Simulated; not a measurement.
# The substitutional impurity I_O in SrO (Fm-3m) at charge 0, part 2 of 2

One charge state (0) of a substitutional impurity in SrO (Fm-3m), run in a cell of 54 host atoms with 1 O taken out and 1 I put in.

Plane-wave PAW DFT, r2SCAN; relaxation and single points of a defect supercell.

So far: The starting structure; Relaxation, r2SCAN.

## 3. Single point on the relaxed structure

Level of this step: plane-wave PAW DFT, r2SCAN; single point of a neutral defect supercell on the structure relaxed with r2SCAN; PAW set soft_1.

Defect states can disperse in a cell of this size, so the energy is taken again at a 2×2×2 shifted mesh, on the relaxed structure. This run also reports how far each state near the gap is spread, and the spin density at the nuclei.

The sampling is now a 2×2×2 shifted mesh.

Input file q0_M1.point/input.yaml:

```yaml
crystal:
  checkpoint: "../q0_M1.relax.run"
  host: checkpoint
basis:
  ecutwfc: 500
  xc_grid: 2
hamiltonian:
  xc: r2scan
  pseudopotentials: { kind: paw, paw: { folder: soft_1 } }
kpoints:
  mp_grid: { grid: [2, 2, 2], shift: [0.5, 0.5, 0.5] }
magnetization:
  spin_polarized: true
  initial_magnetization: 1
  spin_locking: { lock_magnetization: hard }
scf:
  occupations: { method: fermi_dirac, width: 0.01 }
  max_iter: 100
output:
  forces: true
  eigenvalues: true
  charged_corrections:
    epsilon: 3.86
    static_epsilon: 21.43
    defect_position: [0.666667, 0.666667, 0.333333]
  eigenstates: { localisation: true }
  populations: true
  efg: {}
checkpoint:
  read: "../q0_M1.relax.run"
  write: "../q0_M1.point.run"
  compress: false
  write_wavefunctions: false
  write_every: 100000
```

Launch:

```sh
dft run input.yaml --threads 4 --pin off --max-ram 15073MiB --backend cpu --events-out ev --progress --plain --runs-dir out
```

Numbers of over 12 decimals in the logs are rounded to 6 here.

The program printed:

```text
[...]
crystal.checkpoint: the structure is that of <dir>, a `relax` run, at its step 15: its result, under r2scan at a charge of 0 e; 54 atoms read, 0 with a starting moment; crystal.structure_sha256 for this input is
Sr, I: output.efg is read without spin–orbit coupling, which moves field gradients at and beside such atoms by some per cent and up to a factor of two; PAW files take it under magnetization.noncollinear and magnetization.spin_orbit
[...]
Crystal: 54 atoms, lattice volume = 927.516 Å³
Basis set: ecut = 500 eV, 23505 PW (Γ), exchange–correlation on 160×160×160 points (8 copies of the dense FFT grid, shifted against one another)
Bands: 276, of which v1, the nominal top of the filled ones, is band 222 counted from 1 (221 counted from 0)
Symmetry: 1 space group operations
[...]
k-points: 4 of 8 (time reversal used)
[...]
Stability of the state it starts from, as read at its close in the collinear treatment: not read, because the mixer in use, unlike msr1, does not test its closes by its own steps (another_mixer); its run was given moments
Starting moments: Σ|m| = 1 μB on 54 of 54 sites; this step starts from the density that it was given
[...]
SCF iter  10: F=-118385.319369 eV  HF=-118385.319369 eV  |F-HF|=2.58e-9  |Δ(HF+E_count)|=   3.23e-8  Δρ=7.09e-7 (↑7.09e-7 ↓7.07e-7)  dr2=8.18e-9  dr2_τ=2.47e-10  dr2_m=4.79e-11  M=1.000 μB ∫|m|=1.129 μB  ethr=8.99e-12  ⟨swp⟩=3.8  Hψ=5979  notcnv=0
SCF 1 converged in 10 iterations: F = -118385.319369 eV  dr2 = 8.18e-9
[...]
this state was not tested for a lower state beside it, because the mixer in use, unlike msr1, does not test its closes by its own steps (another_mixer; see scf.mixing.algorithm and scf.lower_state_search)
SCF converged after 10 iterations
Magnetization: 1.0000 μB (222.0000 up, 221.0000 down)
Absolute magnetization: 1.1244 μB (∫|ρ↑−ρ↓|, with the PAW one-centre terms)
[...]
Per-site moments (μB) at R_I (Å): [(0.00935497, 1.053801), (-0.00128402, 0.963194), (0.00936087, 1.053891), [... 51 left out ...]
Free energy (F): -118385.319369 eV
[...]
Internal energy: -118385.317355 eV  (E = F + TS)
E sigma→0 (E₀):  -118385.318362 eV
Entropy (-TS):   -0.002014 eV (-0.037 meV/atom)
Fermi energy:    11.885197 (↑ 11.967662, ↓ 9.820334) eV
[...]
--- Forces (eV/Å), atoms counted from 1 ---
  atom   1  Sr     0.01116124    -0.07346335     0.03275422
  atom   2  O     -0.02769833     0.03177538    -0.02365501
  [... 11 atoms left out ...]
  atom  14  O     -0.00437746    -0.00985977     0.01790786
  [... 12 atoms left out ...]
  atom  27  Sr     0.01560581    -0.06643790     0.07891536
  [... 3 atoms left out ...]
  atom  31  Sr    -0.04837063     0.02228621     0.02391982
  [... 1 atom left out ...]
  atom  33  Sr    -0.04080650     0.04824640    -0.01636834
  [... 9 atoms left out ...]
  atom  43  Sr     0.04012414     0.03212627    -0.06929862
  [... 1 atom left out ...]
  atom  45  Sr    -0.03160024    -0.02374027     0.06445935
  atom  46  O      0.01570905     0.02236950    -0.05839844
  [... 1 atom left out ...]
  atom  48  O      0.01278980     0.00194097    -0.02196476
  atom  49  Sr     0.07067007    -0.01958848    -0.08129834
  [... 2 atoms left out ...]
  atom  52  I      0.00002345     0.00086721     0.00055634
  [... 2 atoms left out ...]
  max |Σ_I F_I| component: 6.60e-3 eV/Å
--- PAW observables at the nuclei: V_zz in 10²¹ V/m², potentials from the cell's mean, atoms counted from 1 ---
  [... 26 lines on atoms farther from the defect left out ...]
  atom  14  O  V_zz =    +0.341817   η = 0.0989   by run symmetry: allowed
            electrostatic potential = -626.333969 V   contact ρ = 2155.791683 e/Å³   contact ρ_s (e/Å³): all electrons -0.006696, valence -0.011993
  [... 24 lines on atoms farther from the defect left out ...]
  atom  27  Sr V_zz =    -4.841632   η = 0.0370   by run symmetry: allowed
[...]
atom  31  Sr V_zz =    -4.722494   η = 0.0366   by run symmetry: allowed
[...]
atom  33  Sr V_zz =    -4.764103   η = 0.0292   by run symmetry: allowed
[...]
atom  43  Sr V_zz =    -4.768295   η = 0.0865   by run symmetry: allowed
[...]
atom  45  Sr V_zz =    -4.724454   η = 0.0809   by run symmetry: allowed
[...]
atom  46  O  V_zz =    +0.421443   η = 0.3572   by run symmetry: allowed
[...]
atom  48  O  V_zz =    +0.343394   η = 0.1146   by run symmetry: allowed
[...]
atom  49  Sr V_zz =    -4.844922   η = 0.0561   by run symmetry: allowed
[...]
atom  52  I  V_zz =    +0.215080   η = 0.8388   by run symmetry: allowed
[...]
--- Band table (eV; the first three rows and the last of 8) ---
[...]
[... further k-points left out ...]
--- Löwdin populations: 54 sites ---
  site symbol       q [e]    m [muB]
     0     Sr      8.3282     0.0010
     1      O      7.3850    -0.0018
  [... 11 atoms left out ...]
    13      O      7.3723    -0.0021
  [... 12 atoms left out ...]
    26     Sr      8.3296     0.0011
  [... 3 atoms left out ...]
    30     Sr      8.3296     0.0010
  [... 1 atom left out ...]
    32     Sr      8.3296     0.0010
  [... 9 atoms left out ...]
    42     Sr      8.3296     0.0010
  [... 1 atom left out ...]
    44     Sr      8.3296     0.0010
    45      O      7.3704    -0.0017
  [... 1 atom left out ...]
    47      O      7.3723    -0.0021
    48     Sr      8.3296     0.0011
  [... 2 atoms left out ...]
    51      I     17.5620    -0.0020
  [... 2 atoms left out ...]
  spilling = 0.019885 (of n_electrons = 443.000000)
```

It took 2 min on 4 threads of Intel Xeon 6975P-C (Granite Rapids), shared host; peak memory 6.7 GiB.

In the SCF lines HF is the Harris–Foulkes energy and dr2 the Hartree energy of the density residual, in eV; the loop may stop once dr2 is under the threshold and the program's other checks hold. Hψ counts applications of the Hamiltonian.

Under r2SCAN at a 2×2×2 shifted mesh the largest force component on this structure is 0.09 eV/Å.

From eigenstates.tsv, first k-point; energies on the run's zero. The participation number counts the atoms that a state is spread over, of 54; bands count from 0.

| spin | band | energy (eV) | occupation | participation | largest share on | share |
| --- | --- | --- | --- | --- | --- | --- |
| down | 215 | 7.725 | 1.00 | 21.0 | O18 | 0.08 |
| down | 216 | 7.735 | 1.00 | 19.4 | O42 | 0.08 |
| down | 217 | 7.743 | 1.00 | 20.6 | O6 | 0.09 |
| down | 218 | 7.747 | 1.00 | 19.9 | O6 | 0.09 |
| down | 219 | 7.822 | 1.00 | 20.6 | O42 | 0.07 |
| down | 220 | 7.823 | 1.00 | 20.5 | O18 | 0.07 |
| down | 221 | 12.003 | 0.00 | 48.0 | Sr27 | 0.03 |
| down | 222 | 12.028 | 0.00 | 48.4 | Sr31 | 0.03 |
| down | 223 | 12.139 | 0.00 | 44.3 | I52 | 0.06 |
| down | 224 | 12.454 | 0.00 | 45.7 | I52 | 0.04 |
| down | 225 | 12.470 | 0.00 | 45.9 | I52 | 0.04 |
| up | 216 | 7.735 | 1.00 | 19.4 | O42 | 0.08 |
| up | 217 | 7.744 | 1.00 | 20.6 | O6 | 0.09 |
| up | 218 | 7.748 | 1.00 | 19.9 | O6 | 0.09 |
| up | 219 | 7.823 | 1.00 | 20.6 | O42 | 0.07 |
| up | 220 | 7.824 | 1.00 | 20.6 | O18 | 0.07 |
| up | 221 | 11.949 | 0.86 | 47.9 | Sr27 | 0.03 |
| up | 222 | 11.986 | 0.14 | 48.3 | I52 | 0.03 |
| up | 223 | 12.097 | 0.00 | 44.0 | I52 | 0.06 |
| up | 224 | 12.400 | 0.00 | 45.6 | I52 | 0.04 |
| up | 225 | 12.426 | 0.00 | 45.8 | I52 | 0.04 |
| up | 226 | 12.734 | 0.00 | 47.0 | Sr29 | 0.03 |

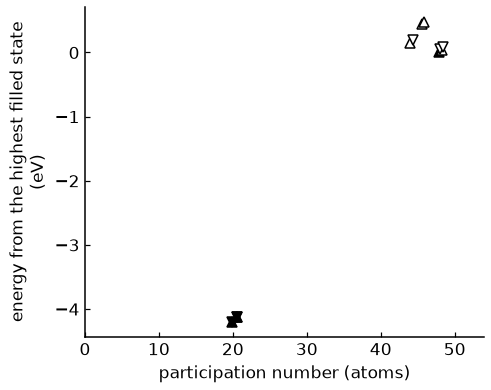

States next to the filling edge at the first k-point: energy against spread. Filled marks are occupied, open marks empty; triangles up and down are the spins.

Valence electrons by atom (Löwdin), nearest atoms first, with the excess over far atoms of the same element, which can also hold differences between inequivalent host sites (the log counts sites from 0):

| atom | distance from the centre (Å) | electrons | excess |
| --- | --- | --- | --- |
| I52 | 0.00 | 17.562 | - |
| Sr43 | 2.90 | 8.330 | 0.002 |
| Sr45 | 2.90 | 8.330 | 0.002 |
| Sr31 | 2.91 | 8.330 | 0.002 |
| Sr49 | 2.91 | 8.330 | 0.002 |
| Sr33 | 2.91 | 8.330 | 0.002 |
| Sr27 | 2.91 | 8.330 | 0.002 |
| O14 | 3.66 | 7.372 | -0.005 |

The atoms' spheres hold 0.22 of the 1 μB, none over 0.01 μB.

Contact couplings A = (2/3) μ0 ge μB gN μN ρs / (2S h), for each element's most abundant magnetic isotope:

| atom | isotope | distance from the centre (Å) | contact spin density (e/Å³) | A (MHz) |
| --- | --- | --- | --- | --- |
| I52 | 127I | 0.00 | -0.391 | -52.2 |
| Sr49 | 87Sr | 2.91 | -0.0855 | 2.5 |
| Sr27 | 87Sr | 2.91 | -0.0854 | 2.5 |
| Sr33 | 87Sr | 2.91 | -0.0842 | 2.4 |
| Sr43 | 87Sr | 2.90 | -0.0841 | 2.4 |
| Sr31 | 87Sr | 2.91 | -0.0838 | 2.4 |
| Sr45 | 87Sr | 2.90 | -0.0838 | 2.4 |
| Sr21 | 87Sr | 5.77 | -0.0743 | 2.1 |
| Sr13 | 87Sr | 5.76 | -0.0742 | 2.1 |
| Sr47 | 87Sr | 5.76 | -0.0735 | 2.1 |

From the caveats of place-levels on the r2SCAN run of this state at a 2×2×2 shifted mesh, each cut to its opening words:

- charge 0 (1 μB): its alignment with the host at atomic sites is doubtful: the cell is too small to show whether the defect's potential has decayed: take a larger one
- charge 0 (1 μB): its moments are held at its close (magnetization.spin_locking), by a field of 0.073 eV a Bohr magneton, and its energy and levels are of the state that this [...]
- charge 0 (1 μB): flagged: stability check not made

## 4. Summary of results

```yaml
charge: 0
total_moment: 1.00 μB, locked in the input
energy_gained_in_the_first_finished_relaxation_of_this_state_as_set_up: 6.39 eV, from the randomly displaced start
largest_displacement_from_the_ideal_sites: 0.33 Å
neighbours_of_i52: Sr 2.90, Sr 2.90, Sr 2.91, Sr 2.91, Sr 2.91, Sr 2.91 Å
move_of_i52_off_its_site: 0.00 Å
states_at_the_filling_edge: filled in part
```

**Reading.** At charge 0 the cell relaxes by 6.39 eV from its start (a figure that depends in part on that start) in its first finished relaxation; after the last one (r2SCAN) atoms stand up to 0.33 Å from the ideal sites. place-levels (r2SCAN) holds charge 0 at 1 μB, and puts (+1/0) at 3.82 eV and (0/−1) at 3.85 eV (with band filling) above the valence top, with a gap of 3.80 eV. The energy fell by 6.389 eV from the randomly displaced start; against the sites as typed, Sr49 ends farthest off, by 0.33 Å. Under r2SCAN at a 2×2×2 shifted mesh, some levels at the filling edge are filled in part, under a smearing of 0.01 eV. Under r2SCAN the spin or a carrier reads as spread out; as far as it is, those hyperfine couplings shrink as the cell grows and aren't those of a centre alone. Keep in mind: r2SCAN makes the gap too small and tends to spread out bound carriers; spin–orbit coupling, which can matter with heavy atoms, is left out.

[Logs are printed without paths, hosts, clocks, repeated set-up lines and the standing remarks that a program may print on its own settings, such as how far it seeks lower states.]

[Hosts, paths, dates, database ids (printed as entryN), source tags and the programs' standing remarks are cut or masked in the printed files.]

[A defect's name tells the site on which it was built; relaxed atoms can leave that site.]

[For some hosts the program warned that the k-mesh of the response run may be too coarse for force constants and the static dielectric constant; such warnings are not shown here.]
